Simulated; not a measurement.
Run report: MnRh, single-point calculation

The run: single-point calculation of MnRh (P4/mmm, 2 atoms in the cell). Method and program: DFT, PBE, PAW with the program's default frozen-core files, scalar-relativistic, spin-polarised.

The structure derives from an entry of the Crystallography Open Database. Its volume is 0.72 times that of the source entry. It belongs to a series of runs on one base structure; here: volume scaled by 0.72, start moments a quarter as large, PAW files. Figures and captions count atoms from 1; the log counts them from 0 in places.

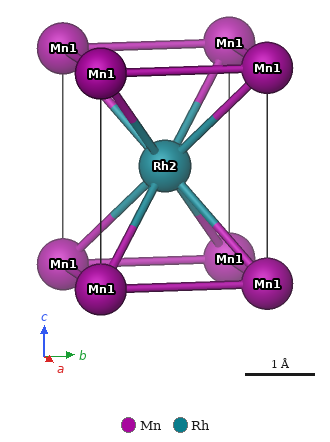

Fig. 1: The input geometry (ball-and-stick view of the cell of the calculation, seen slightly off an axis; atoms are numbered from 1 in the order of the input).

Input:
```yaml
crystal:
  lattice:
    - [2.4907017049, 0.0, 0.0]
    - [0.0, 2.4907017049, 0.0]
    - [0.0, 0.0, 3.1907601795]
  atoms:
    - { symbol: Mn, position: [0.0, 0.0, 0.0], spin: 1.0 }
    - { symbol: Rh, position: [0.5, 0.5, 0.5] }
magnetization:
  spin_polarized: true
kpoints:
  mp_grid: { grid: [12, 12, 9] }
scf:
  occupations: { method: fermi_dirac, width: 0.05 }
  lower_state_search: "off"
hamiltonian:
  xc: pbe
  pseudopotentials: { kind: paw }
output:
  forces: true
  stress: true
  eigenvalues: true
```

Launch command:
```bash
dft run input.yaml --threads 1 --pin off --max-ram 3072MiB --backend cpu --events-out ev --progress --plain --runs-dir out
```

What the program printed:
```
Engine: dft, aarch64-unknown-linux-gnu
Pseudopotentials: kind: paw
Pseudopotential: Mn, paw, valence charge 15, recommended cutoff 420 eV (normal), Mn.paw
Pseudopotential: Rh, paw, valence charge 17, recommended cutoff 420 eV (normal), Rh.paw
Functional definition: PBE
  parameter kappa = 0.804
  parameter beta = 0.06672455060314922
  exchange = pbe_x(kappa = kappa, mu = beta*pi^2/3)
  correlation = pbe_c(beta = beta)
Crystal: 2 atoms, lattice volume = 19.794 Å³
Basis set: ecut = 420 eV, 379 PW (Γ), exchange–correlation on 36×36×48 points (8 copies of the dense FFT grid, shifted against one another)
Bands: 21, of which v1, the nominal top of the filled ones, is band 16 counted from 1 (15 counted from 0)
Symmetry: 16 space group operations
Space group: P4/mmm (ITA 123), of the structure as read, at distance tolerance 2.7e-5 Å
Magnetic group: BNS 123.339 (UNI 999), of the structure as read, at distance tolerance 2.7e-5 Å
k-points: 140 of 1296
Non-local potential: Mn, projectors of the file, l = 0: 3, l = 1: 2, l = 2: 3, l = 3: 1
Non-local potential: Rh, projectors of the file, l = 0: 3, l = 1: 2, l = 2: 2, l = 3: 1
PAW form: soft (Blöchl's): semilocal exchange-correlation on the pseudo side does not see the compensation charge
PAW one-centre angular grid: Mn, 590 points (default); XC on 64 Gauss nodes
PAW one-centre angular grid: Rh, 590 points (default); XC on 64 Gauss nodes
Initial density: superposition of atomic densities (chi_scale 0.1, normalization cell)
Starting moments: Σ|m| = 1 μB on 1 of 2 sites
Initial wavefunctions: pseudopotential atomic-orbital guess
Functional: x = pbe(κ = 0.804, μ = 0.2195149727645171), c = pbe(β = 0.06672455060314922)
SCF iter   1: F=—  HF=-10302.696809 eV  |F-HF|=—  |Δ(HF+E_count)|=         —  Δρ=1.72e-1 (↑1.30e-1 ↓1.72e-1)  dr2=2.42e1  dr2_m=3.09e-1  M=0.382 μB ∫|m|=0.488 μB  β_m=0.30  ethr=3.10e-3  ⟨swp⟩=4.3  Hψ=22666  notcnv=0
preconditioner: auto → none  [metal: Δε(μ)=0.007 eV  Ē_g=8.617 eV  σ=0.050 eV  W_gap=0.04  n_scr=6 (ndim 8)  ℏωp=33.4 eV  f_vac=0.000  D(μ)=2.03/eV (n_scr^D=28)  sad-step TF]
SCF iter   2: F=—  HF=-10300.817011 eV  |F-HF|=—  |Δ(HF+E_count)|=    1.88e0  Δρ=9.45e-2 (↑9.45e-2 ↓6.35e-2)  dr2=3.13e0  dr2_m=6.31e-2  M=0.594 μB ∫|m|=0.637 μB  β_m=0.30  ethr=3.10e-3  ⟨swp⟩=3.3  Hψ=14131  notcnv=0  defer=44
SCF iter   3: F=—  HF=-10300.211246 eV  |F-HF|=—  |Δ(HF+E_count)|=   6.06e-1  Δρ=2.33e-2 (↑2.33e-2 ↓2.30e-2)  dr2=2.63e-1  dr2_m=3.59e-2  M=0.553 μB ∫|m|=0.613 μB  β_m=0.30  ethr=3.10e-3  ⟨swp⟩=3.2  Hψ=13422  notcnv=0  defer=36
SCF iter   4: F=—  HF=-10300.175666 eV  |F-HF|=—  |Δ(HF+E_count)|=   3.56e-2  Δρ=1.33e-2 (↑1.33e-2 ↓1.26e-2)  dr2=1.99e-2  dr2_m=1.52e-2  M=0.572 μB ∫|m|=0.625 μB  β_m=1.00  ethr=8.23e-4  ⟨swp⟩=2.1  Hψ=9178  notcnv=0  defer=40
SCF iter   5: F=—  HF=-10300.193886 eV  |F-HF|=—  |Δ(HF+E_count)|=   1.82e-2  Δρ=7.56e-3 (↑7.56e-3 ↓6.45e-3)  dr2=4.21e-2  dr2_m=3.18e-4  M=0.565 μB ∫|m|=0.622 μB  β_m=0.30  ethr=6.21e-5  ⟨swp⟩=2.0  Hψ=12179  notcnv=0  defer=39
SCF iter   6: F=—  HF=-10300.191672 eV  |F-HF|=—  |Δ(HF+E_count)|=   2.21e-3  Δρ=2.26e-3 (↑2.26e-3 ↓1.92e-3)  dr2=5.34e-4  dr2_m=6.40e-4  M=0.552 μB ∫|m|=0.610 μB  β_m=0.30  ethr=6.21e-5  ⟨swp⟩=2.0  Hψ=8212  notcnv=0  defer=37
Mixer restart at iter 6: flushing history
spin-set hold released at iteration 6 (site moments contracting): the magnetisation degrees of freedom join the quasi-Newton model from the next iteration; the mixer history was flushed
SCF iter   7: F=—  HF=-10300.192744 eV  |F-HF|=—  |Δ(HF+E_count)|=   1.07e-3  Δρ=3.09e-3 (↑1.66e-3 ↓3.09e-3)  dr2=7.61e-4  dr2_m=8.86e-4  M=0.543 μB ∫|m|=0.601 μB  β_m=0.65  ethr=1.67e-6  ⟨swp⟩=1.9  Hψ=7344  notcnv=0  defer=35
SCF iter   8: F=—  HF=-10300.196390 eV  |F-HF|=—  |Δ(HF+E_count)|=   3.65e-3  Δρ=7.03e-3 (↑7.03e-3 ↓3.97e-3)  dr2=2.67e-2  dr2_m=7.13e-4  M=0.538 μB ∫|m|=0.591 μB  β_m=0.11  ethr=1.67e-6  ⟨swp⟩=2.4  Hψ=11895  notcnv=0  defer=35  recentre
SCF iter   9: F=—  HF=-10300.193505 eV  |F-HF|=—  |Δ(HF+E_count)|=   2.89e-3  Δρ=2.37e-3 (↑1.85e-3 ↓2.37e-3)  dr2=9.33e-5  dr2_m=7.69e-4  M=0.536 μB ∫|m|=0.592 μB  β_m=0.28  ethr=1.67e-6  ⟨swp⟩=2.2  Hψ=12175  notcnv=0  defer=31
SCF iter  10: F=—  HF=-10300.195026 eV  |F-HF|=—  |Δ(HF+E_count)|=   1.52e-3  Δρ=1.27e-3 (↑1.19e-3 ↓1.27e-3)  dr2=1.66e-5  dr2_m=2.65e-4  M=0.504 μB ∫|m|=0.555 μB  β_m=0.46  ethr=2.91e-7  ⟨swp⟩=2.3  Hψ=11080  notcnv=0  defer=31
SCF iter  11: F=—  HF=-10300.195248 eV  |F-HF|=—  |Δ(HF+E_count)|=   2.21e-4  Δρ=6.01e-4 (↑5.97e-4 ↓6.01e-4)  dr2=3.31e-6  dr2_m=6.35e-5  M=0.475 μB ∫|m|=0.522 μB  β_m=0.73  ethr=5.20e-8  ⟨swp⟩=2.8  Hψ=11060  notcnv=0  defer=30
SCF iter  12: F=—  HF=-10300.195355 eV  |F-HF|=—  |Δ(HF+E_count)|=   1.07e-4  Δρ=6.96e-4 (↑6.96e-4 ↓5.35e-4)  dr2=1.46e-5  dr2_m=6.49e-5  M=0.460 μB ∫|m|=0.505 μB  β_m=0.73  ethr=1.04e-8  ⟨swp⟩=2.5  Hψ=10869  notcnv=0  defer=30
SCF iter  13: F=—  HF=-10300.195548 eV  |F-HF|=—  |Δ(HF+E_count)|=   1.93e-4  Δρ=5.20e-4 (↑4.01e-4 ↓5.20e-4)  dr2=1.52e-5  dr2_m=3.36e-5  M=0.421 μB ∫|m|=0.463 μB  β_m=0.55  ethr=1.04e-8  ⟨swp⟩=3.0  Hψ=12505  notcnv=0  defer=30
SCF iter  14: F=—  HF=-10300.195689 eV  |F-HF|=—  |Δ(HF+E_count)|=   1.40e-4  Δρ=3.62e-4 (↑2.62e-4 ↓3.62e-4)  dr2=6.79e-6  dr2_m=1.64e-5  M=0.376 μB ∫|m|=0.414 μB  β_m=0.93  ethr=1.04e-8  ⟨swp⟩=3.0  Hψ=12570  notcnv=0  defer=30
SCF iter  15: F=—  HF=-10300.195762 eV  |F-HF|=—  |Δ(HF+E_count)|=   7.30e-5  Δρ=1.96e-4 (↑1.96e-4 ↓8.88e-5)  dr2=2.81e-6  dr2_m=2.19e-6  M=0.326 μB ∫|m|=0.361 μB  β_m=0.94  ethr=1.04e-8  ⟨swp⟩=3.1  Hψ=12635  notcnv=0  defer=30
SCF iter  16: F=—  HF=-10300.195765 eV  |F-HF|=—  |Δ(HF+E_count)|=   3.06e-6  Δρ=1.31e-4 (↑5.16e-5 ↓1.31e-4)  dr2=2.03e-6  dr2_m=4.03e-7  M=0.319 μB ∫|m|=0.354 μB  β_m=0.84  ethr=8.77e-9  ⟨swp⟩=2.1  Hψ=10322  notcnv=0  defer=29
SCF iter  17: F=—  HF=-10300.195766 eV  |F-HF|=—  |Δ(HF+E_count)|=   1.44e-6  Δρ=1.57e-4 (↑1.38e-4 ↓1.57e-4)  dr2=2.00e-5  dr2_m=1.36e-7  M=0.318 μB ∫|m|=0.352 μB  β_m=0.54  ethr=6.34e-9  ⟨swp⟩=2.1  Hψ=9536  notcnv=0  defer=29  recentre
SCF iter  18: F=—  HF=-10300.195765 eV  |F-HF|=—  |Δ(HF+E_count)|=   1.81e-6  Δρ=3.43e-5 (↑3.43e-5 ↓3.39e-5)  dr2=4.64e-7  dr2_m=9.45e-8  M=0.316 μB ∫|m|=0.351 μB  β_m=0.62  ethr=6.34e-9  ⟨swp⟩=2.1  Hψ=8794  notcnv=0  defer=29
iter 19 did not close the SCF: its close was put off for a magnetic moment that had not settled (scf_convergence_deferred on its scf_iter line)
SCF iter  19: F=-10300.195765 eV  HF=-10300.195765 eV  |F-HF|=4.73e-9  |Δ(HF+E_count)|=   1.20e-7  Δρ=8.33e-6 (↑5.31e-6 ↓8.33e-6)  dr2=2.06e-9  dr2_m=7.69e-9  M=0.318 μB ∫|m|=0.352 μB  β_m=0.72  ethr=3.13e-10  ⟨swp⟩=3.5  Hψ=24008  notcnv=0
iter 20 did not close the SCF: its close was put off for a magnetic moment that had not settled (scf_convergence_deferred on its scf_iter line)
SCF iter  20: F=-10300.195765 eV  HF=-10300.195765 eV  |F-HF|=9.82e-11  |Δ(HF+E_count)|=   1.77e-8  Δρ=2.26e-6 (↑1.71e-6 ↓2.26e-6)  dr2=5.34e-10  dr2_m=4.59e-10  M=0.319 μB ∫|m|=0.353 μB  β_m=0.77  ethr=6.43e-12  ⟨swp⟩=1.7  Hψ=19662  notcnv=0
SCF iter  21: F=-10300.195765 eV  HF=-10300.195765 eV  |F-HF|=1.44e-10  |Δ(HF+E_count)|=  4.93e-10  Δρ=7.03e-7 (↑7.03e-7 ↓6.68e-7)  dr2=1.89e-10  dr2_m=3.04e-11  M=0.319 μB ∫|m|=0.353 μB  ethr=1.67e-12  ⟨swp⟩=1.0  Hψ=17383  notcnv=0
SCF 1 converged in 21 iterations: F = -10300.195765 eV  dr2 = 1.89e-10
  greatest PAW one-centre occupation: 1.000 electrons in one spin orbital (limit 2), on the Mn atom at site 0 (counted from 0), in its partial waves of l = 0
```

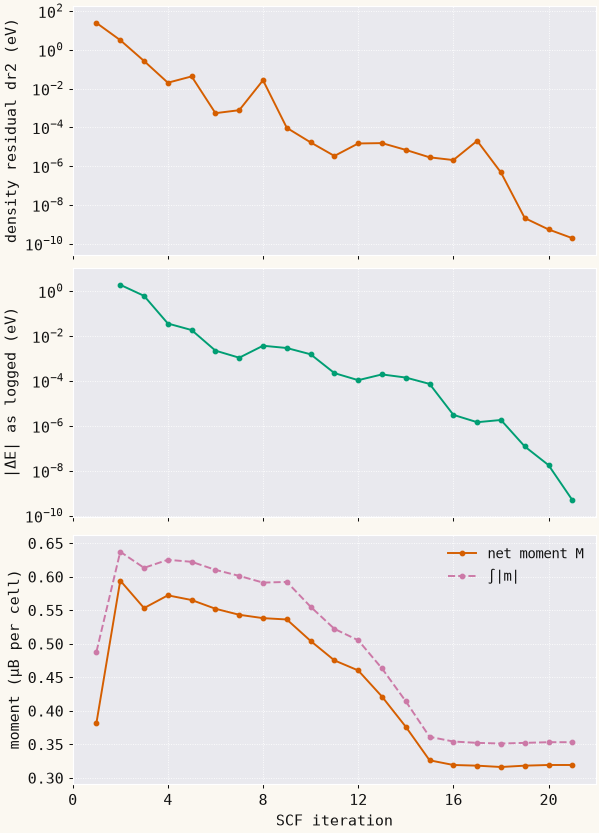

Fig. 2: Convergence of the self-consistent field: density residual dr2, size of the energy change and magnetic moment against the SCF iteration. The residual falls unevenly and jumps up by a factor of two or more 4 times on the way down. The net moment goes from 0.4 to 0.3 μB per cell.

```
SCF converged after 21 iterations
Magnetization: 0.3187 μB (16.1593 up, 15.8407 down)
Absolute magnetization: 0.3532 μB (∫|ρ↑−ρ↓|, with the PAW one-centre terms)
Spin contamination: 0.0097 ħ² per cell (⟨S²⟩ above its minimum at these occupations)
Per-site moments (μB) at R_I (Å): [(0.3133113749588527, 0.98024401044136), (-0.005449359108382271, 0.98024401044136)]
Free energy (F): -10300.195765 eV
Harris-Foulkes:  -10300.195765 eV  (|F-HF|=1.44e-10)
Internal energy: -10300.177259 eV  (E = F + TS)
E sigma→0 (E₀):  -10300.186512 eV
Entropy (-TS):   -0.018505 eV (-9.253 meV/atom)
Fermi energy:    27.997257 eV
--- Per-component energies (eV) ---
  E_band       = -58.975692
  E_kinetic    = 899.978881
  E_local      = -2640.921350  (includes V_loc(G=0)·N_el)
  E_nonlocal   = 593.265245
  E_hartree    = 1045.152947
  E_xc         = -343.943138
  E_vxc        = -435.508656  (∫ρ·V_xc dr)
  E_paw        = -4884.869317  (= ΣΔE_a)
  E_vpaw       = -566.097079  (= ΣTr[D̂ρ^β])
  E_aug_tail   = 0.000850  (compensation charges beyond the density's cutoff)
  E_ewald      = -4968.841377
  E_smearing   = -0.018505  (= −TS)
  E_closure    = 0.000000  (closes the sum)
  Σ components = -10300.195765   (vs F -10300.195765, Δ=0.00e0)
--- Forces (eV/Å), atoms counted from 1 ---
  atom   1  Mn    -0.00000000     0.00000000     0.00000000
  atom   2  Rh     0.00000000     0.00000000     0.00000000
  max |Σ_I F_I| component: 5.36e-29 eV/Å
--- Stress (GPa, compression-positive) ---
       96.470877       0.000000       0.000000
        0.000000      96.470877       0.000000
        0.000000       0.000000     128.811785
  P = ⅓ Tr σ = 107.2512 GPa (1072.512 kbar)
--- Band table (eV; the first three rows and the last of 280) ---
  k-point 0 ↑: bands = ["-51.8969", "-51.3942", "-20.8323", "-20.2339", "-20.2339", "-19.2422", "-19.1188", "-19.1188", "18.3518", "19.8902", "20.2357", "24.4505", "24.4505", "26.1990", "26.5986", "28.1542", "29.3954", "30.0002", "30.0002", "33.7206", "42.5002"]
  k-point 1 ↑: bands = ["-51.8829", "-51.4082", "-20.8035", "-20.2223", "-20.2223", "-19.2856", "-19.1313", "-19.1313", "18.5802", "20.0510", "20.3223", "24.5373", "24.5373", "26.0257", "26.6632", "28.0383", "29.3100", "29.7160", "29.7160", "32.9355", "43.0151"]
  k-point 2 ↑: bands = ["-51.8431", "-51.4478", "-20.7225", "-20.1917", "-20.1917", "-19.4035", "-19.1641", "-19.1641", "19.2000", "20.5234", "20.5635", "24.7925", "24.7925", "25.5718", "26.8480", "27.7121", "29.0066", "29.0066", "29.0730", "31.1246", "44.3993"]
  k-point 139 ↓: bands = ["-51.5164", "-51.1164", "-20.2157", "-20.2157", "-20.0062", "-19.9522", "-19.9522", "-19.5156", "20.6350", "22.2033", "22.2033", "24.0288", "25.4364", "25.4364", "27.0483", "28.3843", "29.3197", "29.7959", "38.6300", "38.6300", "40.4860"]
```

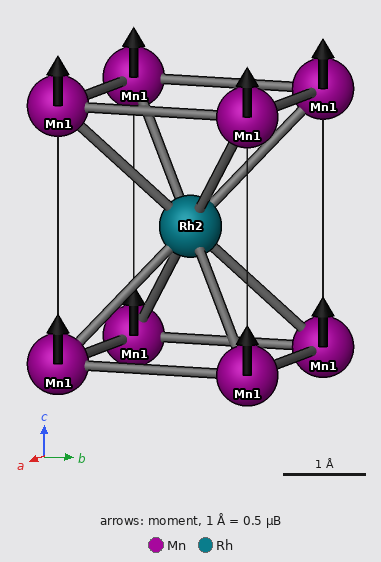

Fig. 3: Magnetic moments of the sites as black arrows (ball-and-stick view of the cell of the calculation, seen slightly off an axis; atoms are numbered from 1 in the order of the input); small moments hardly show. The run is collinear, so the axis drawn is arbitrary. Site moments: Mn1 (0.31 μB). They are counted near the atoms and needn't add up to the moment of the cell.

Key numbers:

| quantity | value |
| --- | --- |
| outcome | converged |
| space group (tolerance 0.01 Å) | P4/mmm (123) |
| electrons treated | 32 |
| free energy | −10300.1958 eV |
| Fermi energy | 27.997 eV |
| net moment of the cell | 0.32 μB |
| integrated absolute moment | 0.35 μB |
| pressure | 107.25 GPa |
| largest force (length of the vector) | under 0.001 eV/Å |
| hardware | 1 thread of Arm Neoverse V1, 24 GiB of memory available, shared host |
| wall time | 17 s |
| peak memory | 0.37 GiB |

The cell is under a pressure of 107 GPa at this level, so it is not at its equilibrium volume.
